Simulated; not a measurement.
# BAs (F-43m): modes against uniaxial strain along [001], part 2 of 3

Aim: how do the optical modes of BAs (F-43m) shift and split under this strain?

DFT PBE, scalar-relativistic, plane waves, PAW; PAW set soft_1.

So far. Step 3 (Tight relaxation): The forces vanish by symmetry and the pressure is 0.000 GPa, within the tolerances set. The cell now holds 13.90 Å³/atom.

### Step 4. Zone-centre response at rest

The modes at rest are the reference of the series, and the response to a field gives the dielectric tensor and the Born charges.

Input file input.yaml:

```yaml
crystal:
  lattice:
    - [0.0, 2.4046640114, 2.4046640114]
    - [2.4046640114, 0.0, 2.4046640114]
    - [2.4046640114, 2.4046640114, 0.0]
  atoms:
    - { symbol: B, position: [0.0, 0.0, 0.0] }
    - { symbol: As, position: [0.75, 0.75, 0.75] }
kpoints:
  mp_grid: { grid: [12, 12, 12] }
hamiltonian:
  xc: pbe
  pseudopotentials: { kind: paw, paw: { folder: soft_1 } }
scf:
  occupations: { method: fixed }
output:
  eigenvalues: true
phonons:
  method: dfpt
  dielectric: true
  rigid_motions: translations
```

On the command line:

```bash
$ dft run input.yaml --threads 4 --pin off --max-ram 10240MiB --backend cpu --events-out ev --progress --plain --runs-dir out
```

Numbers of over 12 decimals in the logs are rounded to 6 here.

What it wrote:

```text
[...]
Crystal: 2 atoms, lattice volume = 27.810 Å³
Basis set: ecut = 420 eV, 537 PW (Γ), exchange–correlation on 48×48×48 points (8 copies of the dense FFT grid, shifted against one another)
Bands: 13, of which v1, the nominal top of the filled ones, is band 9 counted from 1 (8 counted from 0)
Symmetry: 24 space group operations
k-points: 280 of 1728 (irreducible under 4 space group operations, time reversal used)
[...]
SCF iter   1: F=—  HF=-5012.713307 eV  |F-HF|=—  |Δ(HF+E_count)|=         —  Δρ=7.54e-2  dr2=2.06e0  ethr=3.10e-3  ⟨swp⟩=4.4  Hψ=18509  notcnv=0  defer=303
[...]
SCF iter   9: F=-5012.111814 eV  HF=-5012.111814 eV  |F-HF|=0.00e0  |Δ(HF+E_count)|=  4.18e-11  Δρ=5.31e-8  dr2=6.77e-13  ethr=1.00e-12  ⟨swp⟩=6.0  Hψ=15300  notcnv=0
SCF 1 converged in 9 iterations: F = -5012.111814 eV  dr2 = 6.77e-13
[...]
NSCF: frozen V_eff on 1 k-points
DFPT response loops at Γ: preconditioner auto → none (the input reference at scf.mixing.eps_inf says where Resta's filter doesn't serve); β = 0.50; Broyden in place of MSR1
── the response to a field inside a basis, on 12×12×12 k-points: an SCF that follows is theirs, and a resumed run solves both again ──
Bands: 10, of which v1, the nominal top of the filled ones, is band 9 counted from 1 (8 counted from 0)
k-points: 182 of 1728 (irreducible under 6 space group operations, time reversal used)
[...]
Eigensolver: Dense (182 Hₖ)
SCF iter   1: F=—  HF=-5012.111058 eV  |F-HF|=—  |Δ(HF+E_count)|=         —  Δρ=1.15e-4  dr2=9.16e-7  ethr=1.00e-1
[...]
SCF iter   3: F=-5012.111060 eV  HF=-5012.111060 eV  |F-HF|=2.04e-8  |Δ(HF+E_count)|=   4.47e-7  Δρ=1.18e-5  dr2=2.37e-8  ethr=1.67e-9
SCF 1 converged in 3 iterations: F = -5012.111060 eV  dr2 = 2.37e-8
[...]
SCF converged after 9 iterations
Free energy (F): -5012.111814 eV
[...]
Internal energy: -5012.111814 eV  (E = F + TS)
E sigma→0 (E₀):  -5012.111814 eV
Fermi energy:    10.388452 eV
[...]
--- Band table (eV; the first three rows and the last of 280) ---
  k-point 0: bands = [... 5 lower, -4.8297, 10.3885, 10.3885, 10.3885, 13.6430, 13.6430, 13.6430, 14.8022]
  k-point 1: bands = [... 5 lower, -4.7178, 9.3576, 10.1752, 10.1752, 13.7547, 13.9245, 13.9245, 15.4693]
  k-point 2: bands = [... 5 lower, -4.3857, 7.4645, 9.7225, 9.7225, 13.5943, 14.5136, 14.5136, 16.8537]
  k-point 279: bands = [... 5 lower, -0.6068, 2.4289, 5.0302, 5.3202, 15.6488, 16.2166, 17.1596, 17.3075]
--- Phonons (Γ-DFPT): 2 representative perturbations + reference, on 280 of 1728 k-points (Σ response iterations 6) ---
  k mesh reduced under 4 symmetry operations, with k and −k counted as one. Each operation leaves every solved perturbation unchanged. A smaller set is not considered because the run solves the response to a homogeneous field
  ASR residual: 3.581e-5 → 0.000e0 eV/Å²; symmetrization residual: 4.791e-7 eV/Å²
  ASR residual per site (eV/Å²): 3.58e-5 7.76e-6
  Γ frequencies (cm⁻¹): 0.00 0.00 0.00 677.20 677.20 677.20
  ε∞ (high-frequency dielectric tensor):
        9.858622    -0.000000     0.000000
       -0.000000     9.858622     0.000000
        0.000000     0.000000     9.858622
  ε⁰ (static dielectric tensor: ions relaxed, cell fixed):
        9.938155    -0.000000     0.000000
       -0.000000     9.938155     0.000000
        0.000000     0.000000     9.938155
  ε⁰ − ε∞ (ionic part):
        0.079533    -0.000000     0.000000
       -0.000000     0.079533     0.000000
        0.000000     0.000000     0.079533
  softest optical mode at Γ: 677.20 cm⁻¹; the repairs (sum rule, projections) moved no ω² at Γ by more than (0.99 cm⁻¹)²
  Born effective charges Z* (e; rows j = field, columns β = displacement):
    site 0:
        -0.44129    0.00000   -0.00000
        -0.00000   -0.44129   -0.00000
        -0.00000   -0.00000   -0.44129
    site 1:
         0.44129   -0.00000    0.00000
         0.00000    0.44129    0.00000
         0.00000    0.00000    0.44129
  Z* charge neutrality: 1.207e-4 e pre-enforcement
  solved inside a basis spanned on kpoints, on 12×12×12 k-points, its susceptibility summed on 16×16×16: ε∞ is read to err by 2.8e-2, Z* by 1.5e-2 e (field_mesh: kpoints solves on kpoints); Z* is corrected for what the basis lacks
  optical modes at Γ without the LO–TO term, one row a degenerate level:
      ω (cm⁻¹)  modes    IR ((D/Å)²/amu)
        677.20      3             1.4267
  optical modes at Γ + LO–TO along q̂ = [1.0000, 0.0000, 0.0000]:
      ω (cm⁻¹)  modes    IR ((D/Å)²/amu)
        677.20      2             0.9511
        679.93      1             0.4756
  optical modes at Γ + LO–TO along q̂ = [0.0000, 1.0000, 0.0000]:
      ω (cm⁻¹)  modes    IR ((D/Å)²/amu)
        677.20      2             0.9511
        679.93      1             0.4756
  optical modes at Γ + LO–TO along q̂ = [0.0000, 0.0000, 1.0000]:
      ω (cm⁻¹)  modes    IR ((D/Å)²/amu)
        677.20      2             0.9511
        679.93      1             0.4756
```

It took 19 s on 4 threads of Arm Neoverse V2, shared host; peak memory 0.68 GiB; 71 s of CPU time.

The column dr2 measures how far the density is from self-consistency, as an energy; F and HF (Harris–Foulkes) agree once it is small.

This step gave:

| Property | Result |
| --- | --- |
| sum-rule residual before enforcement | 3.58e-5 eV/Å² |
| miss of the charge sum rule | 1.21e-4 e |
| estimated error of the dielectric tensor | 0.02818 |
| estimated error of the Born charges | 0.01546 e |
| point group | -43m |
| highest optical mode at the zone centre (no LO-TO term) | 677.2 cm⁻¹ |
| lowest optical zone-centre mode | 677.2 cm⁻¹ |
| mean high-frequency dielectric constant | 9.859 |
| largest Born charge (third of the trace) | -0.4413 e |
| mean static dielectric constant | 9.938 |
| top of the zone-centre spectrum with the field | 679.9 cm⁻¹ |

Without the LO-TO term. Patterns of degenerate modes are one choice out of their space. The modes at Γ (shares of kinetic energy by element, %):

```csv
mode,frequency (cm⁻¹),symmetry,B %,As %
1,0.0,acoustic,13,87
2,0.0,acoustic,13,87
3,0.0,acoustic,13,87
4,677.2,T2,87,13
5,677.2,T2,87,13
6,677.2,T2,87,13
```

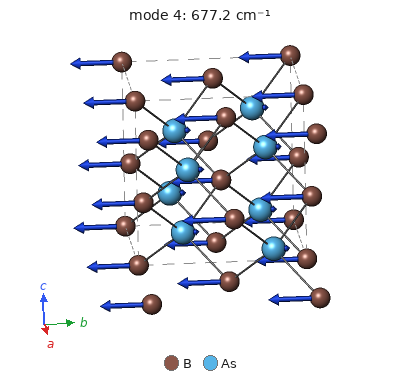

Displacement patterns of mode 4 at Γ; arrows are exaggerated. Bonds to atoms that aren't drawn are left out. 2×1×1 conventional cells are drawn. Some periodic images of atoms are drawn too.

Optical modes at the zone centre, without and with the macroscopic field of the longitudinal modes; each column is sorted by frequency, so a row need not hold one and the same mode. Modes with and without the field, by row:

```csv
rank among optical modes,no field (cm⁻¹),"q along (1, 0, 0) (cm⁻¹)"
1,677.2,677.2
2,677.2,677.2
3,677.2,679.9
```

Born charge (rows field, columns displacement) (e), principal values of the symmetric part by kind of site:

```csv
atom,atoms with these values,low,middle,high,mean
B1,1,-0.4413,-0.4413,-0.4413,-0.4413
As2,1,0.4413,0.4413,0.4413,0.4413
```

In full for B1:

```
-0.4413  0.0000  0.0000
 0.0000 -0.4413  0.0000
 0.0000  0.0000 -0.4413
```

High-frequency dielectric tensor:

```
9.86 0.00 0.00
0.00 9.86 0.00
0.00 0.00 9.86
```

Static dielectric tensor (ions relaxed, fixed cell):

```
9.94 0.00 0.00
0.00 9.94 0.00
0.00 0.00 9.94
```

Transverse modes. Infrared lines, with heights relative to the strongest:

```csv
position (cm⁻¹),label,relative intensity
677,T2,100
```

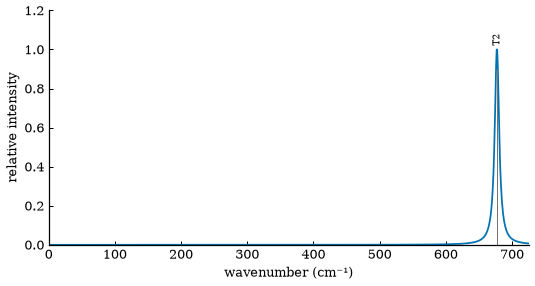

The infrared spectrum, broadened with Lorentzians of width 8 cm⁻¹; bars mark the lines.

Before it was imposed, the acoustic sum rule was missed by 3.6e-5 eV/Å² and the charge sum rule by 1.2e-4 e. Small misses are needed for a sound result but don't prove that mesh and cutoff are converged. The lowest optical mode is real, 677 cm⁻¹.

### Step 5. Relaxation of a member: uniaxial strain of +4 % along [001]

The cell takes a uniaxial strain of +4 % along [001]. The strained length and the angles are held, while the rest of the cell and the atoms relax.

Input file input.yaml:

```yaml
crystal:
  lattice:
    - [0.0, 2.3922967791, 2.5008505718]
    - [2.3922967791, 0.0, 2.5008505718]
    - [2.3922967791, 2.3922967791, 0.0]
  atoms:
    - { symbol: B, position: [0.0, 0.0, 0.0] }
    - { symbol: As, position: [0.75, 0.75, 0.75] }
  conventional_axes: [[-1, 1, 1], [1, -1, 1], [1, 1, -1]]
kpoints:
  mp_grid: { grid: [12, 12, 12] }
hamiltonian:
  xc: pbe
  pseudopotentials: { kind: paw, paw: { folder: soft_1 } }
scf:
  occupations: { method: gaussian, width: 0.02 }
output:
  forces: true
  stress: true
  eigenvalues: true
relax:
  adjacent_minimum: "off"
  f_tol: 0.001
  max_steps: 60
  cell: { stress_tol: 0.01, fix: [c, angles] }
```

What it wrote:

```text
[...]
Crystal: 2 atoms, lattice volume = 28.625 Å³
Basis set: ecut = 420 eV, 549 PW (Γ), exchange–correlation on 48×48×48 points (8 copies of the dense FFT grid, shifted against one another)
Bands: 13, of which v1, the nominal top of the filled ones, is band 9 counted from 1 (8 counted from 0)
Symmetry: 8 space group operations
[...]
k-points: 163 of 1728 (time reversal used)
[...]
k-point 162: bands = [... 5 lower, -1.2788, 1.5051, 6.3972, 6.3972, 11.8361, 11.8620, 20.8908, 20.8908]
--- Relaxed structure (3 steps of the walk, 3 accepted, 1 SCFs on fresh bases) ---
[...]
cell:  # Å, volume = 28.5418 Å³
    - [0, 2.388811, 2.5008505718]
    - [2.388811, 0, 2.5008505718]
    - [2.388811, 2.388811, 0]
  atoms:
    - { symbol: B, position: [0, 0, 0] }
    - { symbol: As, position: [0.750000, 0.750000, 0.750000] }
[key lines of the parts left out:]
SCF converged after 5 iterations
Free energy (F): -5012.078412 eV
Fermi energy:    10.601449 eV
P = ⅓ Tr σ = -3.2319 GPa (-32.319 kbar)
```

Wall time 5.6 s (4 threads); peak memory 0.39 GiB; 21 s of CPU time.

The steps of the relaxation:

```csv
step,energy less that of the first step (eV),largest force component (eV/Å),pressure (GPa),volume (Å³)
1,0.0000,0.0000,-3.57,28.63
2,-0.0002,0.0000,-3.26,28.55
3,-0.0002,0.0000,-3.23,28.54
4*,-0.0001,0.0000,-3.23,28.54
```

Relaxation steps marked * repeat the geometry before them on a plane-wave basis chosen anew for their cell, so energy and pressure can jump there.

Forces are held to the 8 operations that the run works with; a distortion that breaks them can't arise in this run.

```csv
"conventional cell, symmetrised",before,after,change
a (Å),3.383,3.378,-0.1 %
b (Å),3.383,3.378,-0.1 %
c (Å),5.002,5.002,-0.0 %
volume (Å³/atom),14.31,14.27,-0.3 %
```

Final coordinates:

```xyz
2
Lattice="0.0000 2.3888 2.5009 2.3888 0.0000 2.5009 2.3888 2.3888 0.0000" Properties=species:S:1:pos:R:3 pbc="T T T"
B     0.0000    0.0000    0.0000
As    3.5832    3.5832    3.7513
```

Numbers from this step:

| Property | Result |
| --- | --- |
| pressure | -3.232 GPa |
| gap on the k-mesh | 0.9037 eV |
| volume per atom | 14.27 Å³ |

The forces vanish by symmetry.

### Step 6. Modes of this member: uniaxial strain of +4 % along [001]

The zone-centre modes follow for uniaxial strain of +4 % along [001], with the response to a field.

input.yaml, the sections that differ from step 5:

```yaml
crystal:
  lattice:
    - [0.0, 2.3888106975, 2.5008505718]
    - [2.3888106975, 0.0, 2.5008505718]
    - [2.3888106975, 2.3888106975, 0.0]
  atoms:
    - { symbol: B, position: [0.0, 0.0, 0.0] }
    - { symbol: As, position: [0.75, 0.75, 0.75] }
scf:
  occupations: { method: fixed }
output:
  eigenvalues: true
phonons:
  method: dfpt
  dielectric: true
  rigid_motions: translations
# kpoints, hamiltonian: as in step 5
# relax: removed
```

What it wrote:

```text
[...]
Crystal: 2 atoms, lattice volume = 28.542 Å³
Basis set: ecut = 420 eV, 549 PW (Γ), exchange–correlation on 48×48×48 points (8 copies of the dense FFT grid, shifted against one another)
Bands: 13, of which v1, the nominal top of the filled ones, is band 9 counted from 1 (8 counted from 0)
Symmetry: 8 space group operations
k-points: 868 of 1728 (irreducible under 1 space group operation, time reversal used)
[...]
SCF iter   1: F=—  HF=-5012.633573 eV  |F-HF|=—  |Δ(HF+E_count)|=         —  Δρ=7.20e-2  dr2=1.94e0  ethr=3.10e-3  ⟨swp⟩=4.4  Hψ=57563  notcnv=0  defer=932
[...]
SCF iter   9: F=-5012.078412 eV  HF=-5012.078412 eV  |F-HF|=0.00e0  |Δ(HF+E_count)|=  6.00e-11  Δρ=4.29e-8  dr2=4.76e-13  ethr=1.00e-12  ⟨swp⟩=6.0  Hψ=47509  notcnv=0
SCF 1 converged in 9 iterations: F = -5012.078412 eV  dr2 = 4.76e-13
[...]
Bands: 10, of which v1, the nominal top of the filled ones, is band 9 counted from 1 (8 counted from 0)
k-points: 468 of 1728 (irreducible under 2 space group operations, time reversal used)
[...]
Eigensolver: Dense (468 Hₖ)
SCF iter   1: F=—  HF=-5012.077944 eV  |F-HF|=—  |Δ(HF+E_count)|=         —  Δρ=1.11e-4  dr2=8.82e-7  ethr=1.00e-1
[...]
SCF iter   3: F=-5012.077945 eV  HF=-5012.077945 eV  |F-HF|=2.01e-8  |Δ(HF+E_count)|=   4.46e-7  Δρ=1.21e-5  dr2=2.57e-8  ethr=1.64e-9
SCF 1 converged in 3 iterations: F = -5012.077945 eV  dr2 = 2.57e-8
[...]
SCF converged after 9 iterations
Free energy (F): -5012.078412 eV
[...]
Internal energy: -5012.078412 eV  (E = F + TS)
E sigma→0 (E₀):  -5012.078412 eV
Fermi energy:    10.149763 eV
[...]
--- Band table (eV; the first three rows and the last of 868) ---
  k-point 0: bands = [... 5 lower, -4.9893, 9.6949, 10.1498, 10.1498, 13.1363, 13.1363, 13.4275, 14.0610]
  k-point 1: bands = [... 5 lower, -4.8799, 8.9328, 9.6766, 9.9508, 13.2066, 13.4173, 13.6601, 14.7981]
  k-point 2: bands = [... 5 lower, -4.5557, 7.1089, 9.1780, 9.5336, 13.0206, 14.0232, 14.1660, 16.2358]
  k-point 867: bands = [... 5 lower, -2.2831, 1.5529, 7.9908, 8.5270, 12.3143, 14.6769, 14.9096, 18.8007]
[...]
k mesh reduced under 1 symmetry operation, with k and −k counted as one. Each operation leaves every solved perturbation unchanged. A smaller set is not considered because the run solves the response to a homogeneous field
  ASR residual: 3.409e-5 → 0.000e0 eV/Å²; symmetrization residual: 1.717e-6 eV/Å²
  ASR residual per site (eV/Å²): 3.41e-5 1.55e-5
  Γ frequencies (cm⁻¹): 0.00 0.00 0.00 653.93 659.80 659.80
  ε∞ (high-frequency dielectric tensor):
        9.768950     0.000000     0.000000
        0.000000     9.768950     0.000000
        0.000000     0.000000    10.603154
  ε⁰ (static dielectric tensor: ions relaxed, cell fixed):
        9.831256     0.000000    -0.000000
        0.000000     9.831256     0.000000
       -0.000000     0.000000    10.642092
  ε⁰ − ε∞ (ionic part):
        0.062307    -0.000000    -0.000000
       -0.000000     0.062307     0.000000
       -0.000000     0.000000     0.038937
[...]
Born effective charges Z* (e; rows j = field, columns β = displacement):
    site 0:
        -0.38553    0.00000    0.00000
         0.00000   -0.38553   -0.00000
         0.00000   -0.00000   -0.30206
    site 1:
         0.38553   -0.00000   -0.00000
         0.00000    0.38553    0.00000
        -0.00000    0.00000    0.30206
  Z* charge neutrality: 4.016e-4 e pre-enforcement
[...]
optical modes at Γ without the LO–TO term, one row a degenerate level:
      ω (cm⁻¹)  modes    IR ((D/Å)²/amu)
        653.93      1             0.2228
        659.80      2             0.7260
  optical modes at Γ + LO–TO along q̂ = [1.0000, 0.0000, 0.0000]:
      ω (cm⁻¹)  modes    IR ((D/Å)²/amu)
        653.93      1             0.2228
        659.80      1             0.3630
        661.90      1             0.3630
  optical modes at Γ + LO–TO along q̂ = [0.0000, 1.0000, 0.0000]:
      ω (cm⁻¹)  modes    IR ((D/Å)²/amu)
        653.93      1             0.2228
        659.80      1             0.3630
        661.90      1             0.3630
  optical modes at Γ + LO–TO along q̂ = [0.0000, 0.0000, 1.0000]:
      ω (cm⁻¹)  modes    IR ((D/Å)²/amu)
        655.13      1             0.2228
        659.80      2             0.7260
```

The job ended after 69 s (4 threads; peak memory 1.4 GiB).

This step gave:

- sum-rule residual before enforcement: 3.41e-5 eV/Å²
- miss of the charge sum rule: 4.02e-4 e
- estimated error of the dielectric tensor: 0.02989
- estimated error of the Born charges: 0.01595 e
- point group: -42m
- highest optical mode at the zone centre (no LO-TO term): 659.8 cm⁻¹
- lowest optical zone-centre mode: 653.9 cm⁻¹
- mean high-frequency dielectric constant: 10.05
- largest Born charge (third of the trace): -0.3577 e
- mean static dielectric constant: 10.10
- top of the zone-centre spectrum with the field: 661.9 cm⁻¹

Without the LO-TO term. Patterns of degenerate modes are one choice out of their space. The modes at Γ (shares of kinetic energy by element, %):

```csv
mode,frequency (cm⁻¹),symmetry,B %,As %
1,0.0,acoustic,13,87
2,0.0,acoustic,13,87
3,0.0,acoustic,13,87
4,653.9,B2,87,13
5,659.8,E,87,13
6,659.8,E,87,13
```

Transverse modes. Lines of the infrared spectrum (strongest = 100):

```csv
position (cm⁻¹),label,relative intensity
654,B2,31
660,E,100
```

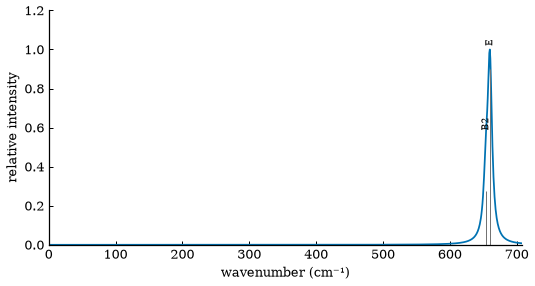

The infrared spectrum, broadened with Lorentzians of width 8 cm⁻¹; bars mark the lines.

Without the LO-TO term the lowest optical mode is real, 654 cm⁻¹, and the highest lies at 659.8 cm⁻¹.

### Step 7. A member of the series: uniaxial strain of -4 % along [001]

The cell takes a uniaxial strain of -4 % along [001]. The strained length and the angles are held, while the rest of the cell and the atoms relax.

Input file input.yaml:

```yaml
crystal:
  lattice:
    - [0.0, 2.4200296552, 2.308477451]
    - [2.4200296552, 0.0, 2.308477451]
    - [2.4200296552, 2.4200296552, 0.0]
  atoms:
    - { symbol: B, position: [0.0, 0.0, 0.0] }
    - { symbol: As, position: [0.75, 0.75, 0.75] }
  conventional_axes: [[-1, 1, 1], [1, -1, 1], [1, 1, -1]]
kpoints:
  mp_grid: { grid: [12, 12, 12] }
hamiltonian:
  xc: pbe
  pseudopotentials: { kind: paw, paw: { folder: soft_1 } }
scf:
  occupations: { method: gaussian, width: 0.02 }
output:
  forces: true
  stress: true
  eigenvalues: true
relax:
  adjacent_minimum: "off"
  f_tol: 0.001
  max_steps: 60
  cell: { stress_tol: 0.01, fix: [c, angles] }
```

What it wrote:

```text
[...]
Crystal: 2 atoms, lattice volume = 27.039 Å³
Basis set: ecut = 420 eV, 535 PW (Γ), exchange–correlation on 48×48×48 points (8 copies of the dense FFT grid, shifted against one another)
Bands: 13, of which v1, the nominal top of the filled ones, is band 9 counted from 1 (8 counted from 0)
Symmetry: 8 space group operations
[...]
k-points: 163 of 1728 (time reversal used)
[...]
k-point 162: bands = [... 5 lower, -0.2169, 2.4911, 6.3583, 6.3583, 11.7902, 11.8137, 22.1875, 22.1875]
--- Relaxed structure (3 steps of the walk, 3 accepted, 1 SCFs on fresh bases) ---
[...]
cell:  # Å, volume = 27.1698 Å³
    - [0, 2.425857, 2.308477451]
    - [2.425857, 0, 2.308477451]
    - [2.425857, 2.425857, 0]
  atoms:
    - { symbol: B, position: [0, 0, 0] }
    - { symbol: As, position: [0.75, 0.75, 0.75] }
[key lines of the parts left out:]
SCF converged after 6 iterations
Free energy (F): -5012.078109 eV
Fermi energy:    11.282831 eV
P = ⅓ Tr σ = 3.1795 GPa (31.795 kbar)
```

Wall time 5.8 s (4 threads); peak memory 0.39 GiB.

Relaxation path:

```csv
step,energy less that of the first step (eV),largest force component (eV/Å),pressure (GPa),volume (Å³)
1,0.0000,0.0000,3.88,27.04
2,-0.0003,0.0000,3.33,27.14
3,-0.0003,0.0000,3.18,27.17
4*,-0.0003,0.0000,3.18,27.17
```

Relaxation steps marked * repeat the geometry before them on a plane-wave basis chosen anew for their cell, so energy and pressure can jump there.

The run keeps the 8 symmetry operations that it works with, so distortions that break them were not tested.

```csv
"conventional cell, symmetrised",before,after,change
a (Å),3.422,3.431,+0.2 %
b (Å),3.422,3.431,+0.2 %
c (Å),4.617,4.617,+0.0 %
volume (Å³/atom),13.52,13.58,+0.5 %
```

The relaxed structure:

```xyz
2
Lattice="0.0000 2.4259 2.3085 2.4259 0.0000 2.3085 2.4259 2.4259 0.0000" Properties=species:S:1:pos:R:3 pbc="T T T"
B     0.0000    0.0000    0.0000
As    3.6388    3.6388    3.4627
```

Numbers from this step:

```
pressure          : 3.179 GPa
gap on the k-mesh : 0.4601 eV
volume per atom   : 13.58 Å³
```

The forces vanish by symmetry.

The cell grew by 0.5 % in volume.

[end of part 2 of 3]

[Logs are printed without paths, hosts, clocks, repeated set-up lines and the standing remarks that a program may print on its own settings, such as how far it seeks lower states.]

[Hosts, paths, dates, database ids (printed as entryN), source tags and the programs' standing remarks are cut or masked in the printed files.]
